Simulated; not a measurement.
# The band structure of BaN₂ with displaced atoms

BaN₂ (space group C2/c) with its atoms displaced at random by 0.13 Å (root mean square). The left panel holds the bands of the unchanged small cell, the right one the changed cell's states, each weighed by how much of the small cell's wave vector k it holds. For this picture levels are drawn 160 meV wide (full width at half height); dark means much weight. Lines join levels by number, so crossings can look like narrow gaps. Taken from an LDA calculation by the program (a plane-wave cutoff of 420 eV and 4 × 4 × 4 k-points). Zero is the Fermi level.

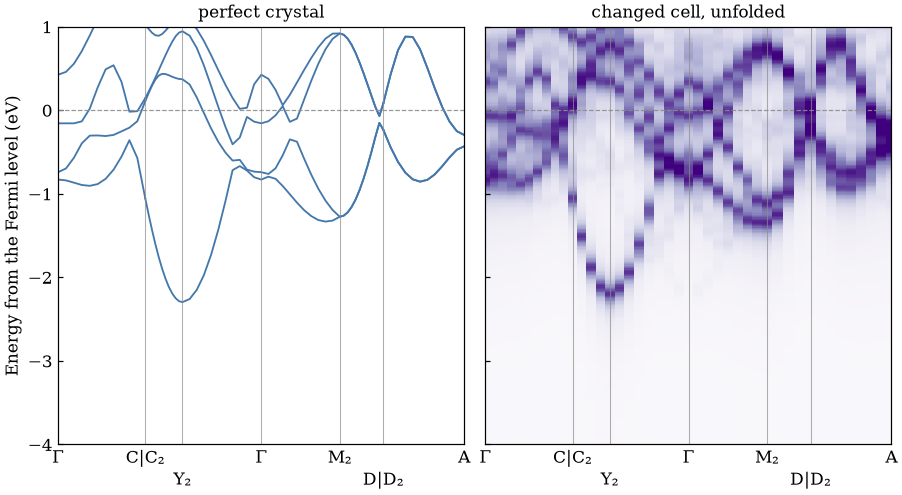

Below the Fermi level, down to −4.0 eV, 32 % of the weight still sits in levels that hold at least 0.8 of a state (levels at one energy counted together); 33 % is spread over levels that hold less than half. So the bands are blurred but not washed out by the displacements. One set of positions of 24 atoms is shown; an average over many would turn the separate levels into smooth, broadened bands. Spin–orbit coupling is left out.

Run times and hardware (LDA, BaN2, cutoff 420 eV), all on 2 threads of Arm Neoverse N1, shared host:

| run | atoms | k-mesh | dense mesh | wall time |
| --- | --- | --- | --- | --- |
| SCF, states at listed k-points and DOS | 24 | 4×4×4 | – | 9.3 min |
| SCF, bands and DOS | 6 | 8×8×4 | 10×10×6 | 43 s |
